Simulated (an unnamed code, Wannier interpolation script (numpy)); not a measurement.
# MnO: Hall response at cheaper and tighter settings, part 2 of 2

Cheaper and tighter settings are run for MnO. Which results move, and what do they cost?

unnamed code; PBE, plane waves, spinors with spin–orbit coupling; Wannier interpolation.

So far. Step 5 (The state with spin–orbit coupling, the unnamed code): Against the run before, the free energy moves by -292 meV an atom.

### 7. Berry-phase sums

Level of this step: Wannier interpolation of PBE plane-wave DFT on spinors with spin-orbit coupling, norm-conserving fully relativistic potentials; rigid bands, intrinsic parts; majority spin along the axis (Wannier interpolation script (numpy)).

The script again builds its own model from the overlaps and sums it.

Contents of berry.in:

```
seed = w
model = projections
fermi_energy = 13.41023
temperature = 300
threads = 2
electrons = 13
moments = -0.000 -0.000 4.145  -0.000 -0.000 0.693
meshes = 25 25 25  55 55 55  80 80 80
reduce_mesh = true
outer_window = -6.95 25.38
frozen_window = -6.95 14.87
subspace_iterations = 15
spread_steps = 150
start = atomic
broadening = 0.2
plane = -0.0 -0.5 -0.5  0 1 0  0 0 1
plane_points = 61
node_window = 0.2
node_mesh = 14
tight_binding_limit = true
bands_file = bands.tsv
path = 0 0 0  0.5 0 0.5  0.625 0.25 0.625  0.375 0.375 0.75  0 0 0  0.5 0.5 0.5
check_window = 1.46
```

Run with:

```bash
> python berry.py berry.in
```

Numbers of over 12 decimals in the logs are rounded to 6 here.

Output:

```text
Wannier interpolation of Berry-phase quantities

 bands 33, functions 20, k-points 125 (5 5 5), neighbours 8
 states in the outer window: 20 to 24; frozen: 13 to 18
 subspace: Omega_I = 13.8622 A^2 after 15 iterations; least singular value of the projections 4.11e-01; spread descent 15 steps; share on the trial orbitals 0.9949
 total spread 16.0997 A^2
   n      centre (A)                     spread (A^2)
   1    0.0000    0.0000    0.0000     2.0456
   2    0.0000    0.0000    0.0000     2.5181
   3    0.0000    0.0000    0.0000     0.5031
   4    0.0000    0.0000    0.0000     0.5413
   5    0.0000    0.0000    0.0000     0.5752
   6    0.0000    0.0000    0.0000     0.7312
[...]
sums are averaged over 16 operations of the point group (8 with time reversal)
 Fermi level of the model for 13 electrons at 300 K: 13.3997 eV (-11 meV from the typed one)

 bands on the path within 1.46 eV of the Fermi level: miss against the run's own, r.m.s. 23.7 meV, largest 113 meV (352 levels)
 model ready after 6 s

 anomalous Hall conductivity at the Fermi level (S/cm)
   mesh            T = 0: yz          zx          xy    |  T: yz          zx          xy       seconds   points summed
   25   25   25          0.0         0.0         7.6  |         0.0         0.0        16.4       5.9     15625
   55   55   55          0.0         0.0     -2186.0  |         0.0         0.0      -200.0       5.9     15750
   80   80   80          0.0         0.0        13.9  |         0.0         0.0       -85.6      15.9     43625
 mesh 25 25 25: spin Hall z:xy x:yz y:zx      -8.1      -3.4      -3.4; orbital    -290.4    -293.8    -292.2; Nernst   0.000   0.000   0.003
 mesh 55 55 55: spin Hall z:xy x:yz y:zx      -3.8      -3.4      -3.4; orbital    -303.0    -303.5    -304.8; Nernst   0.000   0.000  -0.584
 mesh 80 80 80: spin Hall z:xy x:yz y:zx      -6.1      -3.4      -3.4; orbital    -301.3    -300.5    -301.3; Nernst   0.000   0.000  -0.276
 without the off-diagonal position elements, mesh 55 55 55, at T:         0.0         0.0      -199.1
 largest part removed by the averaging on the shifted mesh 25 25 25 (noise of model and mesh): ahc 11, shc 2, ohc 40

 at the Fermi level, T = 300 K: states below 13.000, density of states 0.958 /eV a cell
 anomalous Nernst conductivity yz zx xy (A/(m K)):     0.000     0.000    -0.276
 plasma energies xx yy zz (eV):    3.275    3.275    3.270
 spin moment of the model (muB):    0.000    0.000    4.829
 orbital moment about the atoms (muB):   0.0000   0.0000   0.0044
 spin Hall conductivity ((hbar/e) S/cm); rows current, columns field
   x         0.0        0.0        0.0
             0.0        0.0       -3.4
             0.0        3.4        0.0
   y         0.0        0.0        3.4
             0.0        0.0        0.0
            -3.4        0.0        0.0
   z         0.0       -6.1        0.0
             6.1        0.0        0.0
             0.0        0.0        0.0
 orbital (atom-centred) Hall conductivity ((hbar/e) S/cm); rows current, columns field
   x         0.0        0.0        0.0
             0.0        0.0     -300.5
             0.0      301.3        0.0
   y         0.0        0.0      300.5
             0.0        0.0        0.0
          -301.3        0.0        0.0
   z         0.0     -301.3        0.0
           301.3        0.0        0.0
             0.0        0.0        0.0
[...]
curvature map on 61 x 61 points: largest |Omega| x y z (A^2)      238.3      328.8      330.2

 touching points of neighbouring bands within 0.2 eV: 0 found (1 s; the search isn't exhaustive)
    k (fractional)              lower band  E-EF (eV)  Chern number

 done after 40 s
```

Elapsed: 40 s, on 2 threads of Arm Neoverse V1, shared host; peak memory 0.23 GiB; 75 s of CPU time.

The model follows the run's bands within 1.46 eV of the Fermi energy to 24 meV r.m.s. and 113 meV at worst, inside the 50 and 400 meV that were set as limits.

On the meshes from coarse to fine the Hall conductivity along the spin axis at 300 K reads 16, -200 and -86 S/cm. The last step changes it by about 134 %, so the sum is not converged.

On the meshes from coarse to fine the spin Hall component z:xy at 300 K reads -8, -4 and -6 (hbar/e) S/cm. The value is small, and the last step changes it by about 2.

### 8. Self-consistent run, the unnamed code

The chain is run anew with the cutoff, the self-consistent mesh and the Wannier mesh raised together, so their effects aren't told apart.

Starting order: parallel moments, majority spin along (0.00, 0.00, 1.00).

Contents of input.yaml:

```yaml
crystal:
  lattice:
    - [0.0, 2.223, 2.223]
    - [2.223, 0.0, 2.223]
    - [2.223, 2.223, 0.0]
  atoms:
    - { symbol: Mn, position: [0.0, 0.0, 0.0], spin: 4.5, spin_axis: [0.0, 0.0, 1.0] }
    - { symbol: O, position: [0.5, 0.5, 0.5] }
kpoints:
  mp_grid: { grid: [10, 10, 10] }
  band_path:
    path:
      - [0.0, 0.0, 0.0]
      - [0.5, 0.0, 0.5]
      - [0.625, 0.25, 0.625]
      - [0.375, 0.375, 0.75]
      - [0.0, 0.0, 0.0]
      - [0.5, 0.5, 0.5]
    npoints: 15
scf:
  occupations: { method: fermi_dirac, width: 0.05 }
  n_extra_bands: 9
  max_iter: 120
hamiltonian:
  xc: pbe
  pseudopotentials: { kind: nc_fr }
magnetization:
  noncollinear: true
  spin_orbit: true
basis:
  ecutwfc: 1310.0
output:
  write_bands: true
  eigenvalues: true
checkpoint:
  write: ck
```

Run with:

```bash
> dft run input.yaml --threads 2 --pin off --max-ram 5120MiB --backend cpu --events-out ev --progress --plain --runs-dir out
```

Output:

```text
[...]
Crystal: 2 atoms, lattice volume = 21.971 Å³
Basis set: ecut = 1310 eV, 2421 PW (Γ)
Bands: 30, of which v1, the nominal top of the filled ones, is band 21 counted from 1 (20 counted from 0)
Symmetry: 8 space group operations + 8 with time reversal
[...]
k-points: 102 of 1000 (time reversal used)
Projection manifold: j_resolved (fully-relativistic pseudo-atomic orbitals)
[...]
k-point 0: bands = [... 17 lower, 10.0968, 10.1230, 10.6317, 10.6362, 12.9280, 14.1946, 14.2909, 14.3068, ... 5 higher]
  k-point 1: bands = [... 17 lower, 10.2201, 10.3771, 11.1980, 11.2033, 13.6161, 14.3341, 14.4194, 14.4378, ... 5 higher]
  k-point 2: bands = [... 17 lower, 10.4257, 10.6342, 12.0559, 12.0614, 14.4870, 14.7195, 14.7331, 14.9187, ... 5 higher]
  k-point 101: bands = [... 17 lower, 11.0547, 11.2285, 11.2800, 11.4010, 12.7023, 15.5506, 15.7420, 15.9776, ... 5 higher]
[key lines of the parts left out:]
SCF converged after 11 iterations
Magnetization: |M| = 4.8268 μB,  M = (-0.0000, +0.0000, +4.8268) μB
Free energy (F): -3413.833407 eV
Fermi energy:    13.367440 eV
```

Run time: 55 s. Hardware: 2 threads; peak memory 0.73 GiB; 1.8 min of CPU time.

Read from the output:

```yaml
fermi_energy: 13.37 eV
magnetization: 4.827 μB
```

The run ends ferromagnetic, in the typed pattern.

Against the run before, the free energy moves by -47 meV an atom.

### 9. Overlaps and projections

The Wannier step is made anew for this run.

Trial orbitals: Mn 4s, Mn 3d, O 2s and O 2p (20 spinor functions). The windows are counted from the Fermi energy of the run before: outer to 13.1 eV above it, frozen to 1.2 eV.

input.yaml, the sections that differ from step 8:

```yaml
kpoints:
  mp_grid: { grid: [10, 10, 10] }
checkpoint:
  read: ck
  post_process_only: true
output:
  wannier:
    kmesh: [7, 7, 7]
    projections:
      - { species: Mn, l: s, shell: 4 }
      - { species: Mn, l: d, shell: 3 }
      - { species: O, l: s, shell: 2 }
      - { species: O, l: p, shell: 2 }
    seedname: w
    disentanglement:
      window: [-6.96, 26.43]
      frozen_window: [-6.96, 14.61]
      conv_tol: 1.0e-07
      mix: 1.0
    minimise: true
    conv_tol: 1.0e-05
    max_iter: 1500
    write_tb: true
    ahc: { kmesh: [21, 21, 21], sigma_tolerance_s_per_cm: 50.0 }
# crystal, scf, hamiltonian, magnetization, basis: as in step 8
```

Output:

```text
[...]
Crystal: 2 atoms, lattice volume = 21.971 Å³
Basis set: ecut = 1310 eV, 2421 PW (Γ)
Bands: 30, of which v1, the nominal top of the filled ones, is band 21 counted from 1 (20 counted from 0)
Symmetry: 8 space group operations + 8 with time reversal
[...]
k-points: 102 of 1000 (time reversal used)
Projection manifold: j_resolved (fully-relativistic pseudo-atomic orbitals)
[...]
k-point 0: bands = [... 17 lower, 10.0968, 10.1230, 10.6317, 10.6362, 12.9280, 14.1946, 14.2909, 14.3068, ... 5 higher]
  k-point 1: bands = [... 17 lower, 10.2201, 10.3771, 11.1980, 11.2033, 13.6161, 14.3341, 14.4194, 14.4378, ... 5 higher]
  k-point 2: bands = [... 17 lower, 10.4257, 10.6342, 12.0559, 12.0614, 14.4870, 14.7195, 14.7331, 14.9187, ... 5 higher]
  k-point 101: bands = [... 17 lower, 11.0547, 11.2285, 11.2800, 11.4010, 12.7023, 15.5506, 15.7420, 15.9776, ... 5 higher]
[...]
[key lines of the parts left out:]
Magnetization: |M| = 4.8268 μB,  M = (-0.0000, +0.0000, +4.8268) μB
Free energy (F): -3413.833407 eV
Fermi energy:    13.367440 eV
```

It took 96 s on 2 threads; peak memory 1.5 GiB; 3.1 min of CPU time.

Read from the output:

```
gauge-invariant spread                         : 12.25 Å²
total spread                                   : 13.77 Å²
line searches of the spread                    : 31
subspace iterations                            : 27
mean miss of frozen states between mesh points : 7.79e-4 eV
```

The run warns that some states missed the solver's threshold; the test on the path below shows whether that reached the model.

### 10. Sums over the zone

The script again builds its own model from the overlaps and sums it.

Contents of berry.in:

```
seed = w
model = projections
fermi_energy = 13.36744
temperature = 300
threads = 2
electrons = 13
moments = 0.000 -0.000 4.132  0.000 0.000 0.686
meshes = 28 28 28  56 56 56  84 84 84
reduce_mesh = true
outer_window = -6.96 25.19
frozen_window = -6.96 14.86
subspace_iterations = 15
spread_steps = 150
start = atomic
broadening = 0.1
plane = -0.5 -0.0 -0.5  1 0 0  0 0 1
plane_points = 61
node_window = 0.2
node_mesh = 14
tight_binding_limit = true
bands_file = bands.tsv
path = 0 0 0  0.5 0 0.5  0.625 0.25 0.625  0.375 0.375 0.75  0 0 0  0.5 0.5 0.5
check_window = 1.49
```

Run with:

```bash
> python berry.py berry.in
```

Output:

```text
Wannier interpolation of Berry-phase quantities

 bands 33, functions 20, k-points 343 (7 7 7), neighbours 8
 states in the outer window: 20 to 24; frozen: 13 to 18
 subspace: Omega_I = 14.6305 A^2 after 15 iterations; least singular value of the projections 4.05e-01; spread descent 19 steps; share on the trial orbitals 0.9949
 total spread 16.8737 A^2
   n      centre (A)                     spread (A^2)
   1    0.0000    0.0000    0.0000     2.2702
   2    0.0000    0.0000    0.0000     2.6937
   3    0.0000    0.0000    0.0000     0.5161
   4    0.0000    0.0000    0.0000     0.5493
   5    0.0000    0.0000    0.0000     0.5858
   6    0.0000    0.0000    0.0000     0.7830
[...]
sums are averaged over 16 operations of the point group (8 with time reversal)
 Fermi level of the model for 13 electrons at 300 K: 13.3936 eV (+26 meV from the typed one)

 bands on the path within 1.49 eV of the Fermi level: miss against the run's own, r.m.s. 7.7 meV, largest 43 meV (360 levels)
 model ready after 11 s

 anomalous Hall conductivity at the Fermi level (S/cm)
   mesh            T = 0: yz          zx          xy    |  T: yz          zx          xy       seconds   points summed
   28   28   28          0.0         0.0        16.5  |         0.0         0.0        24.6       8.6     21952
   56   56   56          0.0         0.0         9.3  |         0.0         0.0      -163.7       8.0     20237
   84   84   84          0.0         0.0         9.8  |         0.0         0.0       -39.4      21.7     55909
 mesh 28 28 28: spin Hall z:xy x:yz y:zx     -10.0      -3.6      -3.6; orbital    -290.9    -296.4    -292.8; Nernst   0.000   0.000   0.117
 mesh 56 56 56: spin Hall z:xy x:yz y:zx      -7.3      -3.6      -3.6; orbital    -298.4    -296.1    -299.2; Nernst   0.000   0.000  -0.249
 mesh 84 84 84: spin Hall z:xy x:yz y:zx      -8.9      -3.5      -3.5; orbital    -280.2    -280.9    -281.1; Nernst   0.000   0.000  -0.215
 without the off-diagonal position elements, mesh 56 56 56, at T:         0.0         0.0      -162.8
 largest part removed by the averaging on the shifted mesh 28 28 28 (noise of model and mesh): ahc 18, shc 3, ohc 27

 at the Fermi level, T = 300 K: states below 13.000, density of states 0.929 /eV a cell
 anomalous Nernst conductivity yz zx xy (A/(m K)):     0.000     0.000    -0.215
 plasma energies xx yy zz (eV):    3.284    3.284    3.278
 spin moment of the model (muB):    0.000    0.000    4.828
 orbital moment about the atoms (muB):   0.0000   0.0000   0.0045
 spin Hall conductivity ((hbar/e) S/cm); rows current, columns field
   x         0.0        0.0        0.0
             0.0        0.0       -3.5
             0.0        3.5        0.0
   y         0.0        0.0        3.5
             0.0        0.0        0.0
            -3.5        0.0        0.0
   z         0.0       -8.9        0.0
             8.9        0.0        0.0
             0.0        0.0        0.0
 orbital (atom-centred) Hall conductivity ((hbar/e) S/cm); rows current, columns field
   x         0.0        0.0        0.0
             0.0        0.0     -280.9
             0.0      281.1        0.0
   y         0.0        0.0      280.9
             0.0        0.0        0.0
          -281.1        0.0        0.0
   z         0.0     -280.2        0.0
           280.2        0.0        0.0
             0.0        0.0        0.0
[...]
curvature map on 61 x 61 points: largest |Omega| x y z (A^2)     3299.5     2270.4     3311.1

 touching points of neighbouring bands within 0.2 eV: 0 found (1 s; the search isn't exhaustive)
    k (fractional)              lower band  E-EF (eV)  Chern number

 done after 60 s
```

It took 60 s on 2 threads; peak memory 0.36 GiB.

Counting electrons on the dense mesh moves the Fermi energy by +26 meV from the typed one; the mesh and smearing of the self-consistent run and the miss of the model all enter. All sums of the script use the moved value.

The model follows the run's bands within 1.49 eV of the Fermi energy to 7.7 meV r.m.s. and 43 meV at worst, inside the 50 and 400 meV that were set as limits.

On the meshes from coarse to fine the Hall conductivity along the spin axis at 300 K reads 25, -164 and -39 S/cm. The last step changes it by about 315 %, so the sum is not converged.

On the meshes from coarse to fine the spin Hall component z:xy at 300 K reads -10, -7 and -9 (hbar/e) S/cm. The value is small, and the last step changes it by about 2.

### 11. Trends

```csv
run,Hall conductivity along the spin axis (S/cm),spin Hall conductivity ((hbar/e) S/cm),"miss along the path near the Fermi energy, r.m.s. (eV)",core-minutes
"910 eV, SCF 7×7×7, Wannier 4×4×4",-44,-8,0.0373,2.9
"1040 eV, SCF 8×8×8, Wannier 5×5×5",-86,-6,0.0237,3.9
"1310 eV, SCF 10×10×10, Wannier 7×7×7",-39,-9,0.00769,7.0
```

The runs together. Anomalous Hall conductivity against shift of the Fermi energy, zero at the neutral filling:

```
shift of the Fermi energy (eV)  910 eV, SCF 7×7×7, Wannier 4×4×4 (S/cm)  1040 eV, SCF 8×8×8, Wannier 5×5×5 (S/cm)  1310 eV, SCF 10×10×10, Wannier 7×7×7 (S/cm)
                          -1.4                                    -95.5                                      -121                                         -111
                          -1.2                                     -105                                     -64.1                                        -84.4
                          -1.0                                     -145                                     -98.5                                         -113
                          -0.8                                     -125                                      -109                                        -60.9
                          -0.6                                     -122                                      -113                                        -83.3
                          -0.4                                     -128                                      -124                                        -54.5
                          -0.2                                     -103                                     -55.9                                        -85.7
                           0.0                                    -43.8                                     -85.6                                        -39.4
                           0.2                                     -4.4                                      -4.5                                         -4.7
                           0.4                                     -5.8                                      -5.5                                         -5.2
                           0.6                                    -8.80                                     -7.80                                        -7.80
                           0.8                                    -65.3                                     -22.7                                        -53.7
                           1.0                                     -120                                     -37.7                                          -14
                           1.2                                    -20.6                                     -96.5                                        -69.3
                           1.4                                    -47.4                                      -144                                         -196
```

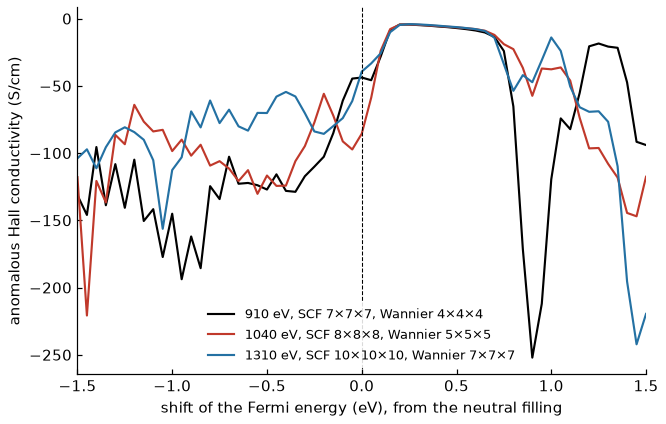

Anomalous Hall conductivity, plotted against shift of the Fermi energy.

### 12. What came out

| Quantity | Value |
| --- | --- |
| Hall conductivity along the spin axis, 910 eV, SCF 7×7×7, Wannier 4×4×4 | -44 S/cm, in doubt |
| Hall conductivity along the spin axis, 1040 eV, SCF 8×8×8, Wannier 5×5×5 | -86 S/cm, in doubt |
| Hall conductivity along the spin axis, 1310 eV, SCF 10×10×10, Wannier 7×7×7 | -39 S/cm, in doubt |

In words: From the first to the last of the runs compared the Hall conductivity along the spin axis goes from -44 to -39 S/cm, at 2.4 times the cost; the last two runs differ by about 47, less than the last mesh step of their own sums (124), so at the Fermi energy no effect of these settings is shown. In doubt for 910 eV, SCF 7×7×7, Wannier 4×4×4: the Hall value (not converged in the mesh). In doubt for 1040 eV, SCF 8×8×8, Wannier 5×5×5: the Hall value (not converged in the mesh). In doubt for 1310 eV, SCF 10×10×10, Wannier 7×7×7: the Hall value (not converged in the mesh). The spin Hall value goes -8 → -6 → -9. The net moment goes 4.80 → 4.85 → 4.83 μB, and the miss along the path 37 → 24 → 7.7 meV. Only the intrinsic part is computed; wherever there are carriers, scattering adds side-jump and skew parts of either sign. The typed magnetic state was kept; it was not shown to be the lowest, and a real sample may order otherwise. Without a Hubbard U, semilocal functionals describe the d shells of such compounds poorly.

[Logs and program files are shortened in this print: banners, set-up blocks, solver, clock and traceback lines can be left out without a mark of their own.]

[Logs are printed without paths, hosts, clocks, repeated set-up lines and the standing remarks that a program may print on its own settings, such as how far it seeks lower states.]

[Hosts, paths, dates, database ids (printed as entryN), source tags and the programs' standing remarks are cut or masked in the printed files.]

[Where a cell is said to come from a database of computed structures, the database is the Materials Project.]

[Lattice constants of own cells that a recipe calls measured were typed without a cited source.]
